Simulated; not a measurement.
# Preparing Li2Se (Fm-3m) as a host crystal, part 3 of 3

Before any defect goes in: Li2Se (Fm-3m) at rest, and how it screens a charge.

Plane-wave PAW DFT, PBE; relaxation of the host's cell and atoms; PAW set soft_1 (the session's first sound run).

So far, mean electronic dielectric tensor: step 3 (dielectric tensors of the host) 4.40.

## 7. Defect free supercell at the zone centre

Level of this step: plane-wave PAW DFT, PBE; single point of the defect-free host, a test of the k-point sampling; PAW set soft_1.

System of this step: Li2Se (Fm-3m). The cell holds 48 atoms: 32 Li and 16 Se. Cell: a = 10.404 Å, b = 10.404 Å, c = 10.404 Å, α = 109.5°, β = 109.5°, γ = 109.5°.

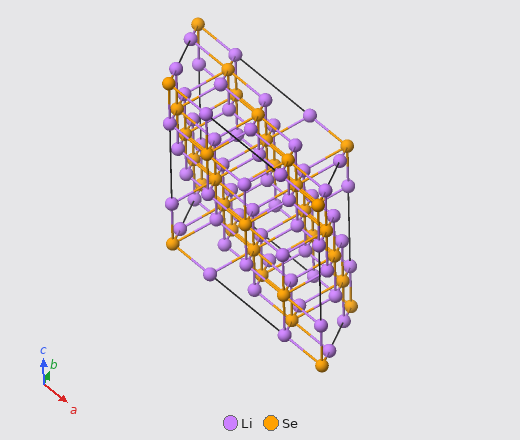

The cell of this step (lithium purple, selenium orange). Some periodic images of atoms are drawn too.

Contents of pristine.sampling_gamma/input.yaml:

```yaml
crystal:
  lattice:
    - [-6.0065248453, 6.0065248453, 6.0065248453]
    - [6.0065248453, -6.0065248453, 6.0065248453]
    - [6.0065248453, 6.0065248453, -6.0065248453]
  atoms:
    - { symbol: Li, position: [0.0, 0.0, 0.25] }
    - { symbol: Li, position: [0.0, 0.25, 0.0] }
    - { symbol: Li, position: [0.0, 0.5, 0.75] }
    - { symbol: Li, position: [0.0, 0.75, 0.5] }
    - { symbol: Li, position: [0.25, 0.0, 0.0] }
    - { symbol: Li, position: [0.25, 0.25, 0.75] }
    - { symbol: Li, position: [0.25, 0.5, 0.5] }
    - { symbol: Li, position: [0.25, 0.75, 0.25] }
    - { symbol: Li, position: [0.5, 0.0, 0.75] }
    - { symbol: Li, position: [0.5, 0.25, 0.5] }
    - { symbol: Li, position: [0.5, 0.5, 0.25] }
    - { symbol: Li, position: [0.5, 0.75, 0.0] }
    - { symbol: Li, position: [0.75, 0.0, 0.5] }
    - { symbol: Li, position: [0.75, 0.25, 0.25] }
    - { symbol: Li, position: [0.75, 0.5, 0.0] }
    - { symbol: Li, position: [0.75, 0.75, 0.75] }
    - { symbol: Li, position: [0.0, 0.0, 0.75] }
    - { symbol: Li, position: [0.0, 0.25, 0.5] }
    - { symbol: Li, position: [0.0, 0.5, 0.25] }
    - { symbol: Li, position: [0.0, 0.75, 0.0] }
    - { symbol: Li, position: [0.25, 0.0, 0.5] }
    - { symbol: Li, position: [0.25, 0.25, 0.25] }
    - { symbol: Li, position: [0.25, 0.5, 0.0] }
    - { symbol: Li, position: [0.25, 0.75, 0.75] }
    - { symbol: Li, position: [0.5, 0.0, 0.25] }
    - { symbol: Li, position: [0.5, 0.25, 0.0] }
    - { symbol: Li, position: [0.5, 0.5, 0.75] }
    - { symbol: Li, position: [0.5, 0.75, 0.5] }
    - { symbol: Li, position: [0.75, 0.0, 0.0] }
    - { symbol: Li, position: [0.75, 0.25, 0.75] }
    - { symbol: Li, position: [0.75, 0.5, 0.5] }
    - { symbol: Li, position: [0.75, 0.75, 0.25] }
    - { symbol: Se, position: [0.0, 0.0, 0.0] }
    - { symbol: Se, position: [0.0, 0.25, 0.75] }
    - { symbol: Se, position: [0.0, 0.5, 0.5] }
    - { symbol: Se, position: [0.0, 0.75, 0.25] }
    - { symbol: Se, position: [0.25, 0.0, 0.75] }
    - { symbol: Se, position: [0.25, 0.25, 0.5] }
    - { symbol: Se, position: [0.25, 0.5, 0.25] }
    - { symbol: Se, position: [0.25, 0.75, 0.0] }
    - { symbol: Se, position: [0.5, 0.0, 0.5] }
    - { symbol: Se, position: [0.5, 0.25, 0.25] }
    - { symbol: Se, position: [0.5, 0.5, 0.0] }
    - { symbol: Se, position: [0.5, 0.75, 0.75] }
    - { symbol: Se, position: [0.75, 0.0, 0.25] }
    - { symbol: Se, position: [0.75, 0.25, 0.0] }
    - { symbol: Se, position: [0.75, 0.5, 0.75] }
    - { symbol: Se, position: [0.75, 0.75, 0.5] }
basis:
  ecutwfc: 420
  xc_grid: 2
hamiltonian:
  xc: pbe
  pseudopotentials: { kind: paw, paw: { folder: soft_1 } }
kpoints:
  mp_grid: { grid: [1, 1, 1] }
scf:
  occupations: { method: fermi_dirac, width: 0.01 }
  max_iter: 100
  lower_state_search: "off"
checkpoint:
  write: "../pristine.sampling_gamma.run"
  compress: false
  write_wavefunctions: false
  write_every: 100000
```

Run with:

```sh
> dft run input.yaml --threads 8 --pin off --max-ram 17899MiB --backend cpu --events-out ev --progress --plain --runs-dir out
```

Numbers of over 12 decimals in the logs are rounded to 6 here.

Output:

```text
[...]
Crystal: 48 atoms, lattice volume = 866.822 Å³
Basis set: ecut = 420 eV, 16949 PW (Γ), exchange–correlation on 144×144×144 points (8 copies of the dense FFT grid, shifted against one another)
Bands: 224, of which v1, the nominal top of the filled ones, is band 176 counted from 1 (175 counted from 0)
Symmetry: 768 space group operations
[...]
k-points: 1
[...]
SCF iter   1: F=—  HF=-94115.517526 eV  |F-HF|=—  |Δ(HF+E_count)|=         —  Δρ=3.20e-2  dr2=5.04e0  ethr=3.10e-3  ⟨swp⟩=6.0  Hψ=829  notcnv=0  defer=12
[...]
SCF iter   4: F=—  HF=-94115.513578 eV  |F-HF|=—  |Δ(HF+E_count)|=   5.20e-2  Δρ=8.55e-4  dr2=7.28e-3  ethr=1.71e-5  ⟨swp⟩=2.0  Hψ=360  notcnv=0  defer=24
automatic band count: iteration 4 solves 204 bands in place of 224: the levels show a gap, and the empty bands left out lie too high to hold charge; the band table lists the bands solved (type scf.n_extra_bands for more)
SCF iter   5: F=—  HF=-94115.523827 eV  |F-HF|=—  |Δ(HF+E_count)|=   1.02e-2  Δρ=3.22e-4  dr2=1.19e-3  ethr=2.07e-6  ⟨swp⟩=2.0  Hψ=360  notcnv=0  defer=24
[...]
SCF iter   8: F=-94115.525718 eV  HF=-94115.525718 eV  |F-HF|=7.78e-8  |Δ(HF+E_count)|=   4.16e-6  Δρ=1.72e-6  dr2=2.01e-8  ethr=2.84e-11  ⟨swp⟩=3.0  Hψ=479  notcnv=0
SCF 1 converged in 8 iterations: F = -94115.525718 eV  dr2 = 2.01e-8
[...]
SCF converged after 8 iterations
Free energy (F): -94115.525718 eV
[...]
Internal energy: -94115.525718 eV  (E = F + TS)
E sigma→0 (E₀):  -94115.525718 eV
Fermi energy:    4.717631 eV
[...]
```

Wall time 1.6 s (8 threads of Intel Xeon at 2.60GHz (Ice Lake), shared host); peak memory 1 GiB; 9.2 s of CPU time.

## 8. Defect free supercell at the quarter point

The supercell is run at one point off the zone centre, to see how far that sampling misses the dense mesh.

pristine.sampling_quarter/input.yaml, as its differences from pristine.sampling_gamma/input.yaml of step 7:

```diff
@@ -61,3 +61,3 @@
 kpoints:
-  mp_grid: { grid: [1, 1, 1] }
+  mp_grid: { grid: [1, 1, 1], shift: [0.25, 0.25, 0.25] }
 scf:
@@ -67,3 +67,3 @@
 checkpoint:
-  write: "../pristine.sampling_gamma.run"
+  write: "../pristine.sampling_quarter.run"
   compress: false
```

Output:

```text
[...]
Crystal: 48 atoms, lattice volume = 866.822 Å³
Basis set: ecut = 420 eV, 16949 PW (Γ), exchange–correlation on 144×144×144 points (8 copies of the dense FFT grid, shifted against one another)
Bands: 224, of which v1, the nominal top of the filled ones, is band 176 counted from 1 (175 counted from 0)
Symmetry: 768 space group operations
[...]
k-points: 1
[...]
SCF iter   1: F=—  HF=-94116.288273 eV  |F-HF|=—  |Δ(HF+E_count)|=         —  Δρ=3.18e-2  dr2=4.91e0  ethr=3.10e-3  ⟨swp⟩=10.0  Hψ=1061  notcnv=0
[...]
SCF iter   8: F=-94116.231960 eV  HF=-94116.231960 eV  |F-HF|=6.93e-8  |Δ(HF+E_count)|=   4.96e-6  Δρ=1.73e-6  dr2=2.37e-8  ethr=2.84e-11  ⟨swp⟩=3.0  Hψ=568  notcnv=0
SCF 1 converged in 8 iterations: F = -94116.231960 eV  dr2 = 2.37e-8
[...]
SCF converged after 8 iterations
Free energy (F): -94116.231960 eV
[...]
Internal energy: -94116.231960 eV  (E = F + TS)
E sigma→0 (E₀):  -94116.231960 eV
Fermi energy:    5.267657 eV
[...]
```

Wall time 1.9 s (8 threads); peak memory 1.4 GiB.

## 9. Results

```json
{"primitive cell vectors, lengths": "4.247, 4.247, 4.247 Å", "electronic dielectric constant": "4.40", "static dielectric constant": "8.24", "gap on the k-mesh of the response run (PBEsol)": "2.98 eV", "supercell relaxed in its symmetry less the displaced and relaxed one": "0.000 eV", "energy an atom at the zone centre alone less that on the dense mesh": "0.019 eV", "energy an atom at one point at (¼, ¼, ¼) less that on the dense mesh": "0.004 eV"}
```

Step 5: The energy fell by 0.262 eV from the randomly displaced start; against the sites as typed, Li9 ends farthest off, by 0.01 Å, once the mean shift is taken out. The displaced cell ends within 0.01 eV of the symmetric one relaxed in its symmetry, so no lower structure shows in this supercell. The k-mesh can miss the band edges, so this gap is an upper bound at this level. All at zero temperature.

[Logs are printed without paths, hosts, clocks, repeated set-up lines and the standing remarks that a program may print on its own settings, such as how far it seeks lower states.]

[Hosts, paths, dates, database ids (printed as entryN), source tags and the programs' standing remarks are cut or masked in the printed files.]

[Runs of the host that timed out are not shown.]

[For some hosts the program warned that the k-mesh of the response run may be too coarse for force constants and the static dielectric constant; such warnings are not always shown.]
